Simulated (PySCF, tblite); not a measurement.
**C6H10BP: geometry, infrared bands and NMR shifts**

Wanted: the infrared bands and NMR shifts of C6H10BP (`[BH3-][PH2+]c1ccccc1`), by calculation.

Computed with tblite 0.8.0 and PySCF 2.14.0, with density-fitted response routines of our own, on a single molecule in the gas phase. Atoms are numbered from 0 throughout.

### Step 1. Starting geometry

18 atoms, charge 0, multiplicity 1; geometry from: force field or distance geometry start.

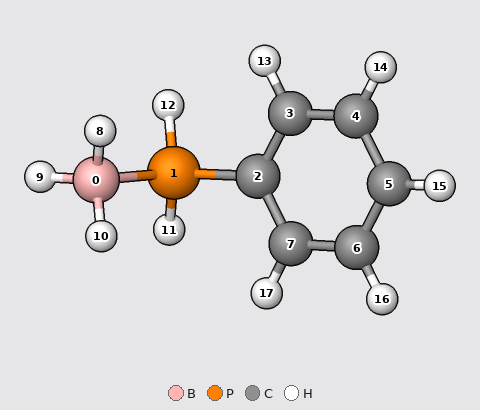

As it starts; boron pink, phosphorus orange, carbon grey, hydrogen white, atoms numbered.

### Step 2. Optimising the geometry with GFN2-xTB

What the job is given:

```
{"job": {"kind": "relax", "xc": "GFN2-xTB", "basis": "xTB"}, "charge": 0, "multiplicity": 1}
B      2.774500     0.645600     0.226000
P      1.701500    -0.849100    -0.234900
C     -0.015300    -0.412000    -0.117400
C     -0.713800    -0.538600     1.083300
C     -2.057600    -0.168900     1.188700
C     -2.716600     0.357800     0.060600
C     -2.022000     0.512100    -1.148100
C     -0.673100     0.135400    -1.232000
H      2.513000     0.991800     1.338000
H      3.914000     0.354800     0.163000
H      2.532100     1.536200    -0.532400
H      2.010600    -1.268800    -1.533900
H      1.977300    -1.904900     0.678000
H     -0.207400    -0.946100     1.962000
H     -2.591800    -0.269300     2.119200
H     -3.753500     0.653700     0.145900
H     -2.527600     0.924500    -2.004500
H     -0.152900     0.252100    -2.173200
```

Command:

```bash
> OMP_NUM_THREADS=1 python probes_run.py task.json out
```

One launch serves the whole session: the jobs run in the order shown.

**Question.** This job is followed by: GFN2-xTB harmonic vibrations, gas phase; GIAO PBE0/pcSseg-1 NMR shielding, non-relativistic, gas phase. What will the session give for the following? strongest single infrared mode (GFN2-xTB); zero-point energy (GFN2-xTB); 13C shifts against TMS (PBE0/pcSseg-1, means over atoms taken as alike); 1H shifts against TMS (PBE0/pcSseg-1, means over atoms taken as alike); 11B shifts against BF3·OEt2 (PBE0/pcSseg-1); 31P shifts against H3PO4 (PBE0/pcSseg-1).

As calculated:

| quantity | value |
| --- | --- |
| strongest single infrared mode (GFN2-xTB) | 1062 cm⁻¹, 231 km/mol |
| zero-point energy (GFN2-xTB) | 84.9 kcal/mol |
| 13C shifts against TMS (PBE0/pcSseg-1, means over atoms taken as alike) | 137.8, 136.2, 134.4, 133.2 ppm |
| 1H shifts against TMS (PBE0/pcSseg-1, means over atoms taken as alike) | 7.76, 7.76, 7.74, 5.28, 1.00 ppm |
| 11B shifts against BF3·OEt2 (PBE0/pcSseg-1) | -49.7 ppm |
| 31P shifts against H3PO4 (PBE0/pcSseg-1) | -69.4 ppm |
| measured, and computed on the same scale | P1 δ -49.3, -69.4 ppm |

**Reading.** Over 43 steps the energy fell by 0.382 eV; of the close pairs, P1–C2 changed most, 1.775 to 1.807 Å. All 48 modes are real, so the xTB geometry is a minimum. The strongest single mode, at 1062 cm⁻¹, has its largest shares on H9, H10, H8 and H11 (the list is cut at 4 atoms). Unscaled tight-binding wavenumbers are off by several per cent, some by more. Its intensities can rank the bands wrongly. The one measured 31P shift is missed by -20.1 ppm (computed less measured, unscaled). Vibration, temperature and solvent are missing from the calculation, and it holds one conformer, so part of the miss against the measured shifts is not the functional's. NICS(1)zz of -28 ppm above the planar ring from C2 marks a diatropic (aromatic) ring current.

**Sources of the measured values.**

O. Kühl, Phosphorus-31 NMR Spectroscopy, Springer 2008, chapter 6 (publisher's sample) reports: 31P shift of P1 against 85 % H3PO4 (phase not stated) -49.3 ppm.

Time and hardware: one of the runs behind this, the PBE0/pcSseg-1 NMR shielding run (18 atoms in its input), took 30 s (wall time) on one thread (processor not recorded).
